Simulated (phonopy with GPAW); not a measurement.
# Atomic motion in the optical modes of CO₂

CO₂ in the tetragonal space group I4̄2d. Drawn are three of the zone-centre modes. The arrows give direction and relative size of each atom's displacement. Modes computed with LDA in GPAW and phonopy by finite displacements in a 1 × 1 × 1 supercell (8 × 8 × 8 k-points for the unit cell).

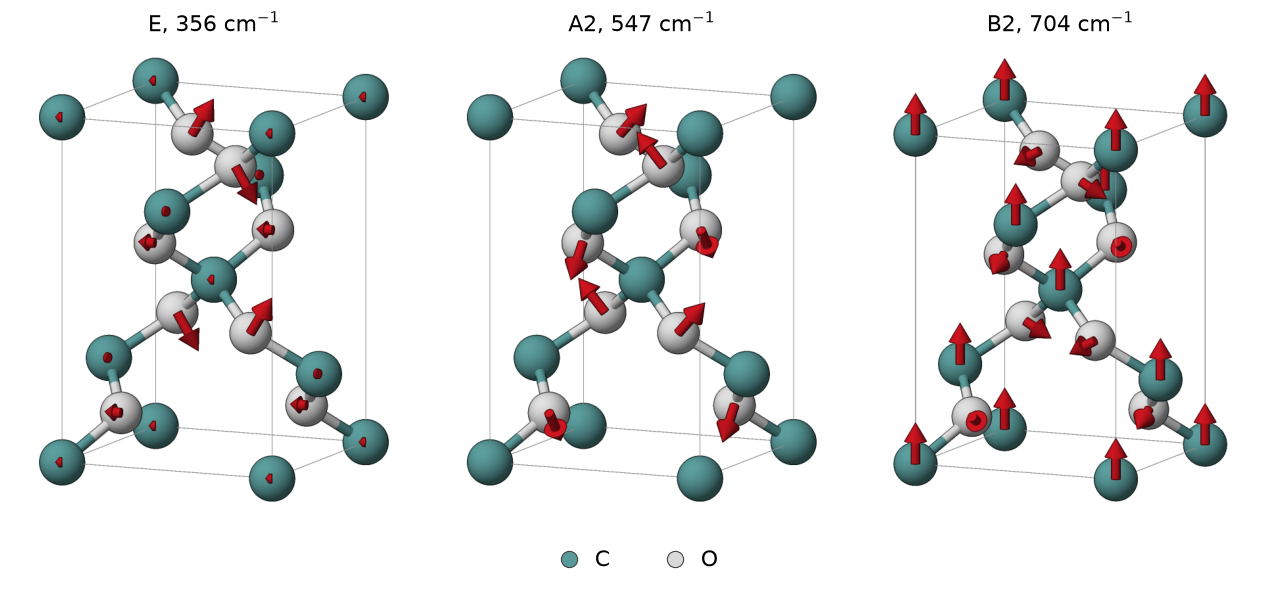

The E mode at 356 cm⁻¹ is twofold, so the motion can also point elsewhere; in it O has 98 % of the kinetic energy. The A2 mode at 547 cm⁻¹: only O atoms move. The B2 mode at 704 cm⁻¹: O has 61 % of the kinetic energy.

The run (GPAW, forces on displaced supercells, LDA, CO2, 6 atoms, k-mesh 8×8×8, supercell 1×1×1) took 4.9 min on 4 MPI ranks of Arm Neoverse V2, shared host.
